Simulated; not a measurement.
Al: single-point calculation

Al (P1, 8 atoms in the cell), computed with DFT PBE, scalar-relativistic, plane waves, PAW, no spin polarisation.

The structure derives from an entry of the Crystallography Open Database. It belongs to a series of runs on one base structure; here: all atoms moved at random, sigma 0.1 A a component, cell strained at random, sigma 0.1. Figures and captions count atoms from 1; the log counts them from 0 in places.

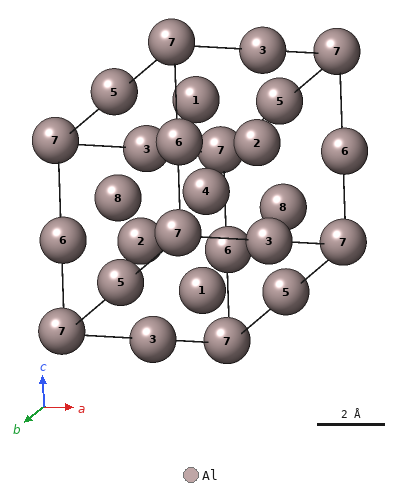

The structure (spheres-only view of the cell of the calculation, set on other vectors, seen at an oblique angle; atoms are numbered from 1 in the order of the input). An atom can appear more than once, as a periodic image.

The input:
```yaml
crystal:
  lattice:
    - [-0.1880089307, 4.4218903511, -3.5364620711]
    - [4.003995329, 4.7383921153, 0.5045106949]
    - [3.8226254601, -0.323140826, -3.6715939664]
  atoms:
    - { symbol: Al, position: [0.5003143525, 0.0107714514, 0.4748286472] }
    - { symbol: Al, position: [0.5222259785, 0.5005087302, 0.4654840769] }
    - { symbol: Al, position: [-0.0098528984, -0.0099989267, 0.5494091323] }
    - { symbol: Al, position: [0.0300802755, 0.500356124, 0.5039971885] }
    - { symbol: Al, position: [0.5035070892, -0.0239661325, 0.0035747522] }
    - { symbol: Al, position: [0.4910152914, 0.5040984815, 0.0144932259] }
    - { symbol: Al, position: [-0.0029611461, -0.036998178, 0.0132080348] }
    - { symbol: Al, position: [-0.0343289426, 0.5552284502, -0.0249950577] }
basis:
  ecutwfc: 420
kpoints:
  mp_grid: { grid: [8, 8, 8] }
hamiltonian:
  xc: pbe
scf:
  occupations: { method: gaussian, width: 0.15 }
output:
  forces: true
  stress: true
  eigenvalues: true
```

Run as:
```bash
dft run input.yaml --threads 2 --pin off --max-ram 5120MiB --backend cpu --events-out ev --progress --plain --runs-dir out
```

What the program printed:
```
Engine: dft, x86_64-unknown-linux-gnu
Pseudopotentials: kind: paw
Pseudopotential: Al, paw, valence charge 3, recommended cutoff 420 eV (normal), Al.paw
Functional definition: PBE
  parameter kappa = 0.804
  parameter beta = 0.06672455060314922
  exchange = pbe_x(kappa = kappa, mu = beta*pi^2/3)
  correlation = pbe_c(beta = beta)
Crystal: 8 atoms, lattice volume = 145.406 Å³
Basis set: ecut = 420 eV, 2831 PW (Γ), exchange–correlation on 80×90×72 points (8 copies of the dense FFT grid, shifted against one another)
Bands: 20, of which v1, the nominal top of the filled ones, is band 12 counted from 1 (11 counted from 0)
Symmetry: 1 space group operations
Space group: P1 (ITA 1), of the structure as read, at distance tolerance 5.3e-5 Å
k-points: 260 of 512 (time reversal used)
Non-local potential: Al, projectors of the file, l = 0: 2, l = 1: 2, l = 2: 1
PAW form: soft (Blöchl's): semilocal exchange-correlation on the pseudo side does not see the compensation charge
PAW one-centre angular grid: Al, 110 points (default); XC on 64 Gauss nodes
Initial density: superposition of atomic densities (neutral atoms: chi_scale 0, normalization atom), corrected by the library's trained network
Initial wavefunctions: pseudopotential atomic-orbital guess
Functional: x = pbe(κ = 0.804, μ = 0.2195149727645171), c = pbe(β = 0.06672455060314922)
SCF iter   1: F=—  HF=-4298.345135 eV  |F-HF|=—  |Δ(HF+E_count)|=         —  Δρ=1.41e-3  dr2=3.85e-3  ethr=1.77e-3  ⟨swp⟩=6.9  Hψ=31756  notcnv=0
preconditioner: auto → Kerker (q_TF=auto, 2.021 Å⁻¹)  [metal: Δε(μ)=0.011 eV  Ē_g=6.343 eV  σ=0.150 eV  W_gap=0.04  n_scr=16 (ndim 8)  ℏωp=15.1 eV  f_vac=0.000  D(μ)=3.75/eV (n_scr^D=20)]
SCF iter   2: F=—  HF=-4298.345178 eV  |F-HF|=—  |Δ(HF+E_count)|=   4.29e-5  Δρ=8.76e-4  dr2=1.35e-3  ethr=1.61e-5  ⟨swp⟩=1.9  Hψ=8198  notcnv=0
SCF iter   3: F=—  HF=-4298.344997 eV  |F-HF|=—  |Δ(HF+E_count)|=   1.81e-4  Δρ=7.50e-5  dr2=1.51e-5  ethr=5.64e-6  ⟨swp⟩=2.0  Hψ=7681  notcnv=0
SCF iter   4: F=—  HF=-4298.345009 eV  |F-HF|=—  |Δ(HF+E_count)|=   1.19e-5  Δρ=2.90e-5  dr2=1.87e-6  ethr=6.31e-8  ⟨swp⟩=2.0  Hψ=7498  notcnv=0
iter 5 did not close the SCF: its close was put off for the readings that it lacked (scf_convergence_deferred on its scf_iter line)
SCF iter   5: F=-4298.345009 eV  HF=-4298.345009 eV  |F-HF|=4.13e-9  |Δ(HF+E_count)|=   2.74e-7  Δρ=4.41e-6  dr2=3.16e-8  ethr=7.79e-9  ⟨swp⟩=2.4  Hψ=7544  notcnv=0
SCF iter   6: F=-4298.345009 eV  HF=-4298.345009 eV  |F-HF|=1.49e-10  |Δ(HF+E_count)|=  5.71e-10  Δρ=5.59e-7  dr2=5.96e-10  ethr=1.32e-10  ⟨swp⟩=5.8  Hψ=21410  notcnv=0
SCF 1 converged in 6 iterations: F = -4298.345009 eV  dr2 = 5.96e-10
  greatest PAW one-centre occupation: 0.467 electrons in one spin orbital (limit 2), on the Al atom at site 2 (counted from 0), in its partial waves of l = 0
```

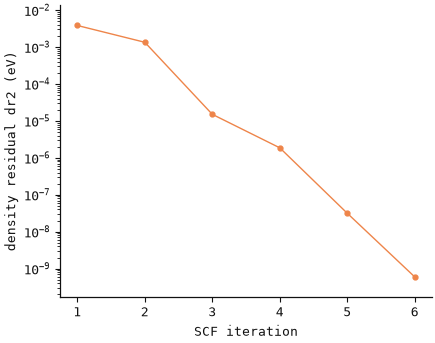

Convergence of the self-consistent field: density residual dr2 against the SCF iteration. The residual falls at every step.

```
SCF converged after 6 iterations
Free energy (F): -4298.345009 eV
Harris-Foulkes:  -4298.345009 eV  (|F-HF|=1.49e-10)
Internal energy: -4298.302772 eV  (E = F + TS)
E sigma→0 (E₀):  -4298.323890 eV
Entropy (-TS):   -0.042236 eV (-5.280 meV/atom)
Fermi energy:    6.846252 eV
--- Per-component energies (eV) ---
  E_band       = 64.889048
  E_kinetic    = 175.147348
  E_local      = 50.872086  (includes V_loc(G=0)·N_el)
  E_nonlocal   = 84.864953
  E_hartree    = 5.137930
  E_xc         = -314.270258
  E_vxc        = -226.787581  (∫ρ·V_xc dr)
  E_paw        = -3738.847193  (= ΣΔE_a)
  E_vpaw       = -29.483606  (= ΣTr[D̂ρ^β])
  E_aug_tail   = -0.000016  (compensation charges beyond the density's cutoff)
  E_ewald      = -561.207623
  E_smearing   = -0.042236  (= −TS)
  E_closure    = 0.000000  (closes the sum)
  Σ components = -4298.345009   (vs F -4298.345009, Δ=0.00e0)
--- Forces (eV/Å), atoms counted from 1 ---
  atom   1  Al     0.32075789     0.07899557    -0.39937674
  atom   2  Al     0.99581267     0.21160341    -1.24000778
  atom   3  Al    -1.17958427     0.32246410     1.29016354
  atom   4  Al    -0.64561763    -0.34491167     0.80211606
  atom   5  Al     0.50886009    -0.14599446     1.14851304
  atom   6  Al    -1.30533234    -0.16047424     0.81512154
  atom   7  Al     1.56698533     0.31622925    -1.07108955
  atom   8  Al    -0.26188238    -0.27791318    -1.34544231
  max |Σ_I F_I| component: 2.20e-6 eV/Å
--- Stress (GPa, compression-positive) ---
        2.552507      -0.374093      -4.857131
       -0.374093      -5.625964      -1.243618
       -4.857131      -1.243618       4.177346
  P = ⅓ Tr σ = 0.3680 GPa (3.680 kbar)
--- Band table (eV; the first three rows and the last of 260) ---
  k-point 0: bands = ["-3.6448", "1.2590", "1.8166", "2.2164", "2.6037", "2.7784", "2.8318", "3.2978", "3.3778", "3.8451", "4.4292", "4.9076", "5.6435", "6.1651", "7.1652", "9.5615", "10.3764", "10.8059", "11.5609", "11.8159"]
  k-point 1: bands = ["-3.5478", "0.8421", "1.4829", "2.1127", "2.3109", "2.8458", "3.0839", "3.3825", "3.8144", "4.2697", "4.4127", "4.9369", "5.2786", "6.9605", "7.8375", "8.5030", "9.5468", "11.0547", "11.7317", "11.9756"]
  k-point 2: bands = ["-3.2574", "-0.2312", "1.4625", "1.8706", "2.2734", "2.7335", "3.2072", "3.3844", "3.9013", "4.2923", "4.8207", "5.8320", "6.3177", "7.1008", "8.1254", "8.3384", "9.1401", "10.0619", "11.0802", "11.8155"]
  k-point 259: bands = ["-1.8577", "-1.7209", "0.7625", "0.9222", "2.1605", "2.3015", "2.4170", "2.4840", "5.1464", "5.2320", "6.9100", "7.0139", "7.5876", "7.6589", "8.7656", "8.9358", "9.9677", "10.1490", "11.7485", "12.0021"]
```

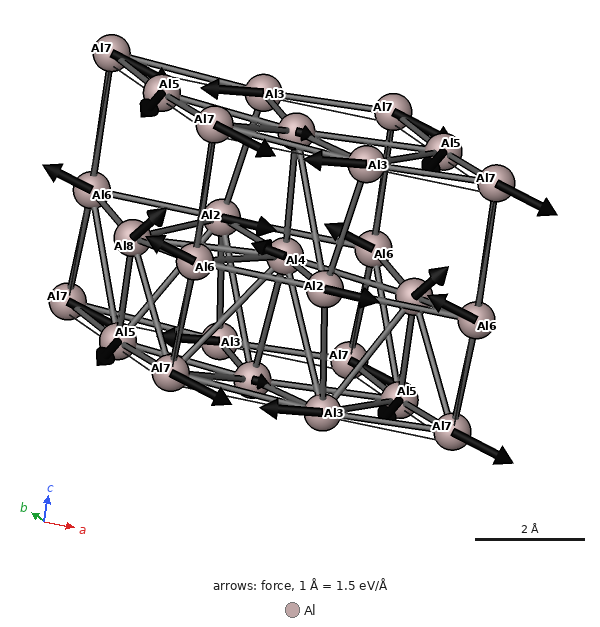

Forces on the atoms as black arrows (ball-and-stick view of the cell of the calculation, set on other vectors, seen slightly off an axis; atoms are numbered from 1 in the order of the input). The largest act on Al7 (1.92 eV/Å); Al3 (1.78 eV/Å); Al2 (1.60 eV/Å); Al6 (1.55 eV/Å), among others. The geometry is not a stationary point of this energy.

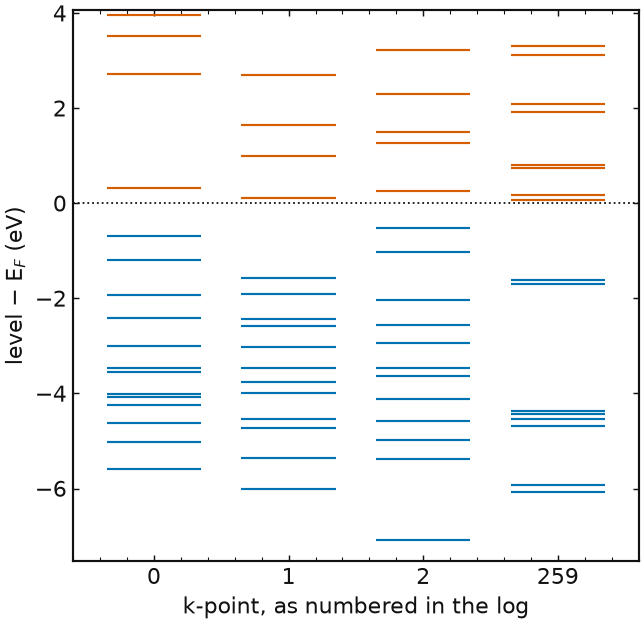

Kohn–Sham levels near the Fermi level (dotted) at the few k-points that the log prints; levels within 0.02 eV of each other stand side by side. The system is metallic on the full mesh.

Results in brief:

- outcome: converged
- space group (tolerance 0.01 Å): P1 (1)
- electrons treated: 24
- free energy: −4298.3450 eV
- Fermi energy: 6.846 eV
- gap on the k-point mesh: none (metallic)
- pressure: 0.37 GPa
- largest force (length of the vector): 1.924 eV/Å
- hardware: 2 threads of Intel Xeon @ 2.90GHz (Ice Lake), 32 GiB of memory available, shared host
- wall time: 26 s (CPU time 51 s)
- peak memory: 0.93 GiB
